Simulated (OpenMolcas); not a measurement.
Single-point calculation of BF

System: BF (13768-60-0).
Method: MC-PDFT (ftPBE)/def2-TZVPPD (OpenMolcas 26.06).

A bond length was changed on purpose from its optimised value.

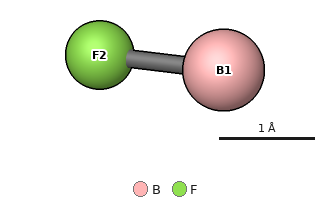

The input geometry (ball-and-stick view, seen at a tilt; atoms are numbered from 1 in the order of the input).

**Input file**
```
* BF MC-PDFT
>>> EXPORT MOLCAS_PRINT=2

&GATEWAY
  BASLIB=$CurrDir
  BASISSET
  B.def2-TZVPPD....
  B1 0.000000 0.000000 -0.198860 angstrom
  End of Basis
  BASISSET
  F.def2-TZVPPD....
  F2 0.000000 0.000000 1.253740 angstrom
  End of Basis

&SEWARD

&RASSCF
  FILEORB=$CurrDir/step2.RasOrb
  SPIN=1
  NACTEL=8 0 0
  INACTIVE=3
  RAS2=7
  ORBLISTING=NoCore
  ORBAPPEAR=Compact

&MCPDFT
  KSDFT=FT:PBE
```

Run on 1 thread of Arm Neoverse V2, 24 GiB of memory available, shared host.

Launch command:
```bash
export MOLCAS_MEM=1860
pymolcas step8.inp > step8.log
```

**Output**
```
--- Start Module: gateway ---

                                              &GATEWAY

                       available to each process: 1.9 GB of memory, 1 thread

 Basis Set     1 Label: B.DEF2-TZVPPD....
 Basis set is read from library:.
 basistype.tbl is not found

 Basis Set     2 Label: F.DEF2-TZVPPD....
 Basis set is read from library:.
 basistype.tbl is not found

++    Symmetry information:
      ---------------------

                    Character Table for C1

                             E
                    a        1  x, y, xy, Rz, z, xz, Ry, yz, Rx, I
--

++    Basis set information:
      ----------------------

      Basis set label: B.DEF2-TZVPPD.........

      Electronic valence basis set:
      ------------------
      Associated Effective Charge   5.000000 au
      Associated Actual Charge      5.000000 au
      Nuclear Model: Point charge

      Shell  nPrim  nBasis  Cartesian Spherical Contaminant
         s      12       6        X
         p       6       3        X
         d       3       3                 X
         f       1       1                 X

      Basis set label: F.DEF2-TZVPPD.........

      Electronic valence basis set:
      ------------------
      Associated Effective Charge   9.000000 au
      Associated Actual Charge      9.000000 au
      Nuclear Model: Point charge

      Shell  nPrim  nBasis  Cartesian Spherical Contaminant
         s      12       6        X
         p       7       4        X
         d       3       3                 X
         f       1       1                 X
--

++    Molecular structure info:
      -------------------------

                    ************************************************
                    **** Cartesian Coordinates / bohr, angstrom ****
                    ************************************************

     Center  Label                x              y              z                     x              y              z
        1      B1               0.000000       0.000000      -0.375791              0.000000       0.000000      -0.198860
        2      F2               0.000000       0.000000       2.369225              0.000000       0.000000       1.253740
--

            Nuclear Potential Energy             16.39334605 au

--- Stop Module: gateway /rc=_RC_ALL_IS_WELL_ ---

--- Start Module: seward ---

                                              &SEWARD

                       available to each process: 1.9 GB of memory, 1 thread

               SEWARD will generate:
                  Multipole Moment integrals up to order  2
                  Kinetic Energy integrals
                  Nuclear Attraction integrals (point charge)
                  One-Electron Hamiltonian integrals
                  Velocity integrals
                  Orbital angular momentum around (  0.0000   0.0000   1.3621 )
                  Velocity quadrupole around (  0.0000   0.0000   1.3621 )
                  Two-Electron Repulsion integrals

                   Integrals are discarded if absolute value <: 1.00E-14
                   Integral cutoff threshold is set to       <: 1.00E-16

            Nuclear Potential Energy             16.39334605 au

      Basis set specifications :
      Symmetry species         a
      Basis functions           77

--- Stop Module: seward /rc=_RC_ALL_IS_WELL_ ---

--- Start Module: rasscf ---

                                              &RASSCF

                       available to each process: 1.9 GB of memory, 1 thread

      Header of the ONEINT file:
      --------------------------

      OrdInt status: non-squared

      Cartesian coordinates in angstrom:
      -----------------------------------------------------
      No.  Label        X            Y            Z
      -----------------------------------------------------
       1   B1         0.00000000   0.00000000  -0.19886000
       2   F2         0.00000000   0.00000000   1.25374000
      -----------------------------------------------------
      Nuclear repulsion energy =   16.39334605

++    Wave function specifications:
      -----------------------------

      Number of closed shell electrons           6
      Number of electrons in active shells       8
      Max number of holes in RAS1 space          0
      Max nr of electrons in RAS3 space          0
      Number of inactive orbitals                3
      Number of active orbitals                  7
      Number of secondary orbitals              67
      Spin quantum number                      0.0
      State symmetry                             1
--

++    Orbital specifications:
      -----------------------

      Symmetry species                           1
                                                 a
      Frozen orbitals                            0
      Inactive orbitals                          3
      Active orbitals                            7
      RAS1 orbitals                              0
      RAS2 orbitals                              7
      RAS3 orbitals                              0
      Secondary orbitals                        67
      Deleted orbitals                           0
      Number of basis functions                 77
--

++    CI expansion specifications:
      ----------------------------

      Number of CSFs                           490
      Number of spin combinations              630
      Number of determinants                  1225
      Number of root(s) required                 1
      Root chosen for geometry opt.              1
      CI root used                               1

      highest root included in the CI            1
      max. size of the explicit Hamiltonian    200
--

++    Optimization specifications:
      ----------------------------

      RASSCF algorithm: Conventional
      Maximum number of macro iterations       200
      Maximum number of SX iterations          100
      Threshold for RASSCF energy            1.000E-08
      Threshold for max MO rotation          1.000E-01
      Threshold for max BLB element          1.000E-04
      Level shift parameter                  5.000E-01
      Make Quasi-Newton update
--

      The MO-coefficients are taken from the file:
      step2.RasOrb
      Title: RASSCF average (pseudo-natural) orbitals

      Total molecular charge    0.00

      ************************************************************************************************************************
      *                                            Wave function control section                                             *
      ************************************************************************************************************************

                                         RASSCF iterations: Energy and convergence statistics
                                         ----------------------------------------------------

          iter iter root      energy       change     param      element    value   shift minimum  type update hh:mm:ss
 Nr of preliminary CI iterations:   4
        1   1    5    1  -124.24494015    0.00E+00   2.49E-04    5  61 1  2.01E-05   0.00   0.00    SX    NO    0:00:00
        2   1    4    1  -124.24494016   -2.64E-09   1.13E-04    1  63 1 -3.51E-06   0.00   0.00    SX    NO    0:00:00
        3   1    3    1  -124.24494016   -2.22E-10  -7.16E-05    3  63 1  5.89E-07   0.00   0.00    SX    NO    0:00:00
        4   4    5    1  -124.24494021   -5.28E-08*  1.97E-04    6  60 1 -1.59E-05   0.00   0.00    SX    NO    0:00:00
        5   1    4    1  -124.24494021   -1.52E-09   1.06E-04    7  63 1 -1.84E-06   0.00   1.27    QN   YES    0:00:00
      Convergence after  5 iterations
        6   2    4    1  -124.24494021   -4.70E-10   1.06E-04    6  60 1 -3.36E-06   0.00   1.27    QN   YES    0:00:00

      ************************************************************************************************************************
                                                      Wave function printout:
                       occupation of active orbitals, and spin coupling of open shells (u,d: Spin up or down)
      ************************************************************************************************************************

      Note: transformation to natural orbitals
      has been made, which may change the order of the CSFs.

      printout of CI-coefficients larger than  0.05 for root  1
      energy=    -124.244940
      conf/sym  1111111     Coeff  Weight
             1  2222000   0.98399 0.96823
            74  2202020  -0.05989 0.00359
            99  2ud20ud  -0.05329 0.00284
           112  u2d2ud0   0.05450 0.00297
           145  2022002  -0.05989 0.00359
           157  ud22u0d   0.05450 0.00297
           171  0222200  -0.06751 0.00456
           197  2uu20dd  -0.05856 0.00343
           206  u2u2dd0  -0.05642 0.00318
           224  uu22d0d  -0.05642 0.00318

      Natural orbitals and occupation numbers for root  1
      sym 1:   1.977439   1.979127   1.979127   1.999380   0.023055   0.020936   0.020936

      ************************************************************************************************************************
      *                                                    Final results                                                     *
      ************************************************************************************************************************

++    Final optimization conditions:
      ------------------------------

      Average CI energy                            -124.24494021
      RASSCF energy for state  1                   -124.24494021
      Super-CI energy                                -0.00000000
      RASSCF energy change                            0.00000000
      Max change in MO coefficients               5.532E-05
      Max non-diagonal density matrix element     1.060E-04
      Maximum BLB matrix element                 -3.364E-06
      (orbital pair   6,  60 in symmetry   1)
      Norm of electronic gradient            7.711E-06
--

      Final state energy(ies):
      ------------------------

::    RASSCF root number  1 Total energy:   -124.24494021

++    Molecular orbitals:
      -------------------

      Pseudonatural active orbitals and approximate occupation numbers

      MOLECULAR ORBITALS FOR SYMMETRY SPECIES 1: a

      INDEX  ENERGY  OCCUPATION COEFFICIENTS ...
          1  -25.9454    2.0000
                38 F2     1s     ( 0.4352)  39 F2     1s     ( 0.6783)
          2   -7.7381    2.0000
                 1 B1     1s     ( 0.4969)   2 B1     1s     ( 0.5864)
          3   -0.4786    2.0000
                 1 B1     1s     ( 0.1023)   2 B1     1s     ( 0.2156)   3 B1     1s     (-0.4073)   4 B1     1s     (-0.4870)
                 5 B1     1s     (-0.2013)  13 B1     2pz    ( 0.1487)  14 B1     2pz    ( 0.1478)
          4   -0.8488    1.9774
                13 B1     2pz    (-0.2254)  14 B1     2pz    (-0.1225)  41 F2     1s     (-0.1061)  52 F2     2pz    ( 0.4346)
                53 F2     2pz    ( 0.3696)  54 F2     2pz    ( 0.1854)
          5   -0.6906    1.9791
                44 F2     2px    ( 0.4772)  45 F2     2px    ( 0.4044)  46 F2     2px    ( 0.2465)
          6   -0.6906    1.9791
                48 F2     2py    ( 0.4772)  49 F2     2py    ( 0.4044)  50 F2     2py    ( 0.2465)
          7   -1.9250    1.9994
                39 F2     1s     (-0.1683)  40 F2     1s     ( 0.3608)  41 F2     1s     ( 0.5092)  42 F2     1s     ( 0.2189)
                52 F2     2pz    ( 0.1330)  53 F2     2pz    ( 0.1071)
          8    0.9758    0.0231
                 2 B1     1s     (-0.1040)   3 B1     1s     ( 0.2466)   4 B1     1s     (-0.1495)  13 B1     2pz    ( 0.4399)
                14 B1     2pz    ( 0.1823)  39 F2     1s     ( 0.1049)  40 F2     1s     (-0.3251)  52 F2     2pz    ( 0.7252)
                54 F2     2pz    (-0.3723)
          9    0.9901    0.0209
                10 B1     2py    ( 0.2124)  11 B1     2py    ( 0.1505)  48 F2     2py    (-0.7587)  50 F2     2py    ( 0.5090)

         10    0.9901    0.0209
                 7 B1     2px    (-0.2124)   8 B1     2px    (-0.1505)  44 F2     2px    ( 0.7587)  46 F2     2px    (-0.5090)

         11    0.0581    0.0000
                 3 B1     1s     (-0.2498)   4 B1     1s     ( 1.2837)   5 B1     1s     (-2.3636)   6 B1     1s     ( 2.7537)
                14 B1     2pz    ( 0.4652)  15 B1     2pz    ( 0.2130)  23 B1     3d0    ( 0.1320)  42 F2     1s     (-0.3469)
                43 F2     1s     (-0.6378)  54 F2     2pz    ( 0.3445)  55 F2     2pz    ( 0.1043)  64 F2     3d0    (-0.1216)

         12    0.1069    0.0000
                 4 B1     1s     (-1.3149)   5 B1     1s     (-5.5965)   6 B1     1s     ( 1.6268)  14 B1     2pz    (-0.9116)
                15 B1     2pz    (-1.9704)  23 B1     3d0    (-0.3322)  24 B1     3d0    (-0.2016)  42 F2     1s     ( 0.2411)
                43 F2     1s     ( 4.9309)  54 F2     2pz    (-0.7888)  55 F2     2pz    (-2.1998)  64 F2     3d0    ( 0.2740)

--

      Von Neumann Entropy (Root   1) =  0.25852

      Mulliken population analysis for root number:  1
      -----------------------------------------------

++    Molecular charges:
      ------------------

      Mulliken charges per centre and basis function type
      ---------------------------------------------------

                B1      F2
      1s       3.8338  3.9094
      2px      0.0888  1.8729
      2pz      0.5811  1.6309
      2py      0.0888  1.8729
      3d2+     0.0000  0.0000
      3d1+     0.0258  0.0047
      3d0      0.0328  0.0072
      3d1-     0.0258  0.0047
      3d2-     0.0000  0.0000
      4f3+     0.0000  0.0000
      4f2+     0.0000  0.0000
      4f1+     0.0078  0.0001
      4f0      0.0044  0.0001
      4f1-     0.0078  0.0001
      4f2-     0.0000  0.0000
      4f3-     0.0000  0.0000
      Total    4.6970  9.3030

      N-E      0.3030 -0.3030

      Total electronic charge=   14.000000

      Total            charge=   -0.000000
--

      Expectation values of various properties for root number:  1
      -----------------------------------------------------------

++    Molecular properties:
      ---------------------

      Charge (e):
                      =   -0.0000
      Dipole Moment (debye):
      Origin of the operator (angstrom)=    0.0000    0.0000    0.7208
                   X= -6.2826E-09               Y=  6.5966E-09               Z=  1.0345E-01           Total=  1.0345E-01
      Quadrupole Moment (debye*angstrom):
      Origin of the operator (angstrom)=    0.0000    0.0000    0.7208
                  XX= -1.0645E+01              XY= -2.1764E-09              XZ= -1.8618E-09              YY= -1.0645E+01
                  YZ=  1.9234E-09              ZZ= -1.4336E+01
      In traceless form (debye*angstrom)
                  XX=  1.8453E+00              XY= -3.2646E-09              XZ= -2.7928E-09              YY=  1.8453E+00
                  YZ=  2.8851E-09              ZZ= -3.6905E+00
--

      Average orbitals are written to the RASORB file
      Natural orbitals for root   1 are written to the RASORB.1 file
      Spin density orbitals for root   1 are written to the SPDORB.1 file

--- Stop Module: rasscf /rc=_RC_ALL_IS_WELL_ ---
--- Module rasscf spent 1 second ---

--- Start Module: mcpdft ---

                                              &MCPDFT

                       available to each process: 1.9 GB of memory, 1 thread

 ###############################################################################
 ###    WARNING: Deprecation warning: KSDF should be replaced                ###
 ###    with FUNC keyword                                                    ###
 ###############################################################################

++    Wave function specifications:
      -----------------------------

      Number of closed shell electrons           6
      Number of electrons in active shells       8
      Max number of holes in RAS1 space          0
      Max nr of electrons in RAS3 space          0
      Number of inactive orbitals                3
      Number of active orbitals                  7
      Number of secondary orbitals              67
      Spin quantum number                      0.0
      State symmetry                             1
      Number of CSFs                           490
      Number of RASSCF root(s) available         1
--

++    Orbital specifications:
      -----------------------

      Symmetry species                           1
                                                 a
      Frozen orbitals                            0
      Inactive orbitals                          3
      Active orbitals                            7
      RAS1 orbitals                              0
      RAS2 orbitals                              7
      RAS3 orbitals                              0
      Secondary orbitals                        67
      Deleted orbitals                           0
      Number of basis functions                 77
--

++    MCPDFT specifications:
      ----------------------

      Cholesky decomposition                     Off
      Type of calculation                        MC-PDFT
      On-Top Functional                          FT:PBE
      Exchange scaling factor                    1.00
      Correlation scaling factor                 1.00
      Wave function energy weight                0.00
--

      Numerical integration parameters
      --------------------------------
      Radial quadrature type:                         MHL
      Size of radial grid:                            75
      Lebedev angular grid:                           29
      Angular grid pruned with the crowding factor:  3.00E+00
                                 and fading factor:  6.00E+00
      Screening threshold for integral computation:   1.00E-11
      Radial quadrature accuracy:                     1.00E-25
      Maximum batch size:                             128
      AO values are stored on disk

++    DFT functional specifications:
      ------------------------------
      Using Libxc version: 6.2.2
      Please cite the following reference:
      S. Lehtola, C. Steigemann, M. J.T. Oliveira, and M. A.L. Marques.,  SoftwareX 7, 1–5 (2018) doi:10.1016/j.softx.2017.11.002

      * Perdew, Burke & Ernzerhof
        - J. P. Perdew, K. Burke, and M. Ernzerhof.,  Phys. Rev. Lett. 77, 3865 (1996) doi:10.1103/PhysRevLett.77.3865
        - J. P. Perdew, K. Burke, and M. Ernzerhof.,  Phys. Rev. Lett. 78, 1396 (1997) doi:10.1103/PhysRevLett.78.1396
      * Perdew, Burke & Ernzerhof
        - J. P. Perdew, K. Burke, and M. Ernzerhof.,  Phys. Rev. Lett. 77, 3865 (1996) doi:10.1103/PhysRevLett.77.3865
        - J. P. Perdew, K. Burke, and M. Ernzerhof.,  Phys. Rev. Lett. 78, 1396 (1997) doi:10.1103/PhysRevLett.78.1396
--
   File JOBOLD not found -- use JOBIPH.
      The MO-coefficients are taken from the file:
      JOBIPH
 Reference MC-SCF energies taken from JOBIPH

++    MC-PDFT RESULTS, STATE 0001
      ---------------------------

      MCSCF reference energy                                             -124.24494021

      Integrated total density:                                                 14.000
      Integrated alpha density before functional transformation:                 7.000
      Integrated  beta density before functional transformation:                 7.000
      Integrated alpha density  after functional transformation:                 8.300
      Integrated  beta density  after functional transformation:                 5.700
      Integrated alpha tau     before functional transformation:                 0.000
      Integrated  beta tau     before functional transformation:                 0.000
      Integrated alpha tau      after functional transformation:                 0.000
      Integrated  beta tau      after functional transformation:                 0.000
      NOTE:
      Densities after transformation are intermediate quantities
      and should not be interpreted as real spin densities

      Exchange energy scaling factor                                          1.000000
      Correlation energy scaling factor                                       1.000000

      Integrated alpha exchange energy                                       -8.362479
      Integrated beta  exchange energy                                       -5.510901
      Integrated  correlation   energy                                       -0.430505

      Nuclear Repulsion energy                                             16.39334605
      CASSCF contribution energy                                         -110.24713133
      On-top energy                                                       -14.30388427

      Total MCPDFT energy for state   1                                  -124.55101560
--

::    MCPDFT root number  1 Total energy:   -124.55101560

--- Stop Module: mcpdft /rc=_RC_ALL_IS_WELL_ ---

.##################.
.# Happy landing! #.
.##################.

    Timing: Wall=3.12 User=2.50 System=0.61
```

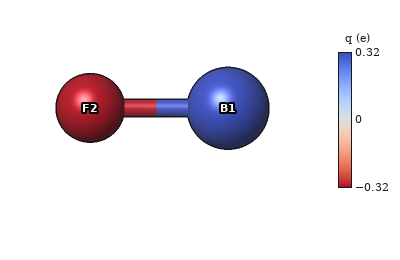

Mulliken charges, as the colour of each atom (ball-and-stick view, seen on its broad side; atoms are numbered from 1 in the order of the input). By element: B +0.30 and F −0.30 e.

**Key numbers**

```json
{"quantity": "outcome", "value": "converged"}
{"quantity": "total energy", "value": "−124.551016 hartree"}
{"quantity": "basis functions", "value": "77"}
{"quantity": "dipole moment", "value": "0.10 debye"}
{"quantity": "wall time", "value": "3.6 s"}
{"quantity": "peak memory", "value": "0.44 GiB"}
```
